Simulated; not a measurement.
BaTiO3 (P4mm), computed twice by G0W0.

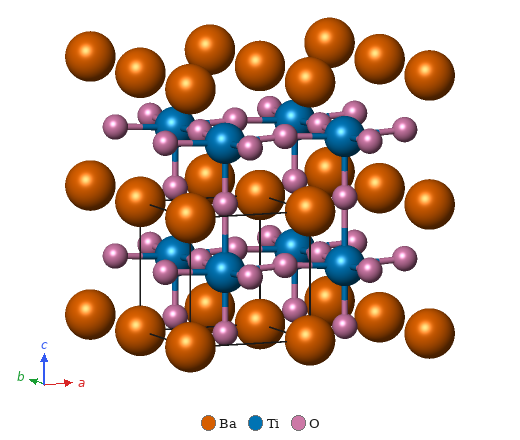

The structure (barium orange, titanium blue, oxygen pink). 2×2×2 cells are drawn. Some periodic images of atoms are drawn too.

The database entry behind the starting cell differs from later determinations by our own check (c/a about 0.6 % short), so it need not match the best structure at ambient conditions.

```xyz
5
Lattice="3.9998 0.0000 0.0000 0.0000 3.9998 0.0000 0.0000 0.0000 4.0180" Properties=species:S:1:pos:R:3 pbc="T T T"
Ba    0.0000    0.0000    0.0000
Ti    1.9999    1.9999    1.9688
O     1.9999    1.9999    0.0763
O     1.9999    0.0000    2.0773
O     0.0000    1.9999    2.0773
```

The cell and positions come from the Crystallography Open Database and are kept as given unless a step says otherwise. Spin-orbit coupling is left out unless a run names it. PAW set soft_2, made with PBE.

The first (start r2SCAN, 4×4×4 mesh, 509 empty bands, screening to 230 eV; 1 × NVIDIA H100 80GB HBM3 (shared by 6 runs) with 2 threads of AMD EPYC 7R13 (Zen 3), shared host) gave, on its mesh: starting gap 2.18 eV, G0W0 gap 3.27 eV, RPA ε∞ (mean) 5.62, 61 s.

**Question.** The second changes empty bands from 509 to 83 and screening cutoff (eV) from 230.0 to 69. What does it give?

It gave: starting gap 2.18 eV, G0W0 gap 3.28 eV, RPA ε∞ (mean) 5.70, 11 s. The G0W0 gap moves by +0.01 eV, +0.00 eV from the start and +0.01 eV from the correction. Σc changes by +0.55 eV at the valence top and +0.57 eV at the conduction bottom, and Σx − Vxc between them by +0.00 eV.

Limits: not at the basis limit; no spin-orbit coupling; coarse k mesh.

[Paths, hosts, dates, memory and timing lines, banners, echoed tables and standing remarks are left out of the program output.]

[Logs are printed without paths, hosts, clocks, repeated set-up lines and the standing remarks that a program may print on its own settings, such as how far it seeks lower states.]

[Runs of the session that timed out or met a known fault of the program may be left out.]

[Cells called generated may have been cut or substituted from an entry of the Crystallography Open Database or the Materials Project.]

[Hosts, paths, dates, database ids (printed as entryN), source tags and the programs' standing remarks are cut or masked in the printed files.]
